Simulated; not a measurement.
Consider MnSe (R-3m), space group R-3m.

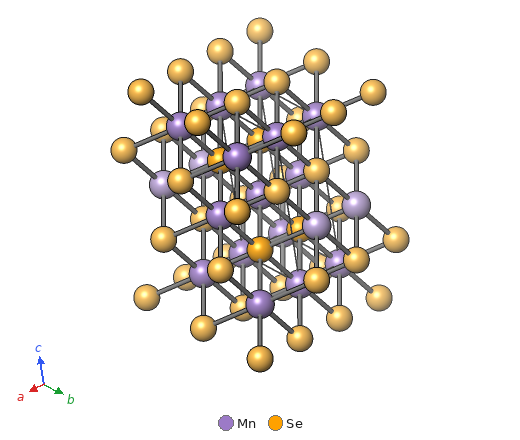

The structure (manganese light purple, selenium orange). 2×1×1 cells are drawn. Some periodic images of atoms are drawn too.

```
Mn Se
1.0
     2.72626    0.00000   -2.72626
     2.72626   -2.72626    0.00000
    -2.70805   -2.70805   -5.43431
Mn Se
2 2
Direct
  0.00000 0.50000 0.50000
  0.00000 0.00000 0.00000
  0.50000 0.25000 0.75000
  0.50000 0.75000 0.25000
```

Computed with an electronic-structure code: DFT PBEsol+U, scalar-relativistic, plane waves, PAW. Settings: cutoff 420 eV, 12×12×12 k-mesh, Gaussian occupations, smearing width 0.02 eV, collinear spin, U eff Mn: 3.9 eV, Hubbard terms Mn d U_eff 3.9 eV, starting moments -4.91 4.91 0 0 μB. The run is spin-polarised. The magnetic order is imposed (antiferromagnetic, q = (0.5, 0.5, 0.5), in the reciprocal basis of the primitive cell) and the runs use its cell of 4 atoms, a multiple of the chemical cell, so that Γ here also holds zone-boundary modes of the chemical cell; it can lower the symmetry of the database entry. The magnetic state is the one that the run reached from its starting moments; a lower one was not ruled out.

The database entry behind the starting cell differs from later determinations by our own check (about 0.4 % short), so it need not match the best structure at ambient conditions.

Question: Predict the high-frequency dielectric tensor.

With one main axis (trigonal system), two principal values must be equal and the third, along that axis, is free. The principal values of the high-frequency dielectric tensor are 9.03, 9.23 and 9.23.

High-frequency dielectric tensor:

```
 9.16 -0.07 -0.07
-0.07  9.16 -0.07
-0.07 -0.07  9.16
```

The run (DFPT phonons, PBEsol+U, spin-polarised, MnSe, 4 atoms, k-mesh 12×12×12, cutoff 420 eV) took 14 min on 8 threads of Arm Neoverse V2, shared host.

[Logs are printed without paths, hosts, clocks, repeated set-up lines and the standing remarks that a program may print on its own settings, such as how far it seeks lower states.]

[Hosts, paths, dates, database ids (printed as entryN), source tags and the programs' standing remarks are cut or masked in the printed files.]
